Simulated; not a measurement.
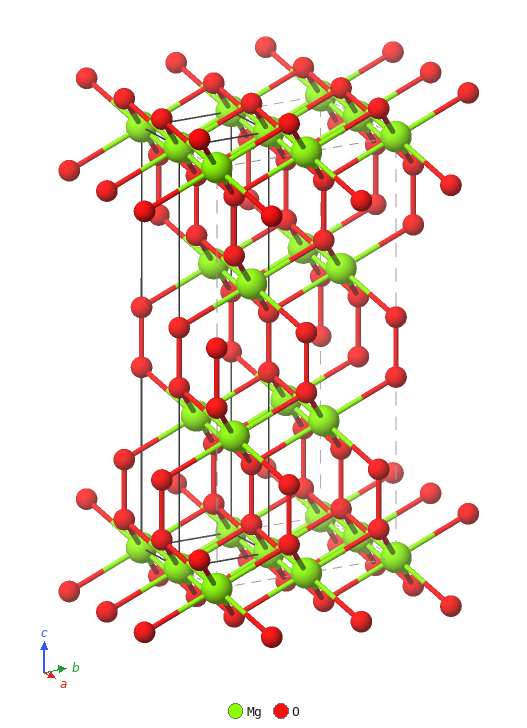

The image is a ball-and-stick drawing of a crystal, viewed slightly off an axis. A block of 2×2×1 cells is shown, with one conventional unit cell in solid outline. A few atoms beyond the faces are included.

MgO2, space group R-3m (No. 166), a = 3.21 Å, b = 3.21 Å, c = 10.46 Å, α = 90.00°, β = 90.00°, γ = 120.00°.

Method used: DFT r2SCAN, scalar-relativistic, plane waves, PAW. It ran with 500 eV cutoff, k-points about 0.20 Å⁻¹ apart, Gaussian smearing of 0.02 eV, no spin polarisation.

> Classify it as metallic or gapped, with the value.

A semiconductor at this level, with a gap of 3.00 eV on the k-mesh (the true edges may lie between mesh points, so the gap can be somewhat smaller).

The model was built from a structure listed in the Materials Project. Earlier steps of the study may have refined or changed the cell and positions. A calculation with the program used it as input.

Timing: the run behind this (3 atoms in its input, 2 SCF iterations) took 4.6 s on one thread of Intel Xeon 6975P-C (Granite Rapids), with a peak memory of 0.49 GiB. The host was shared with other jobs. The program was a development build.
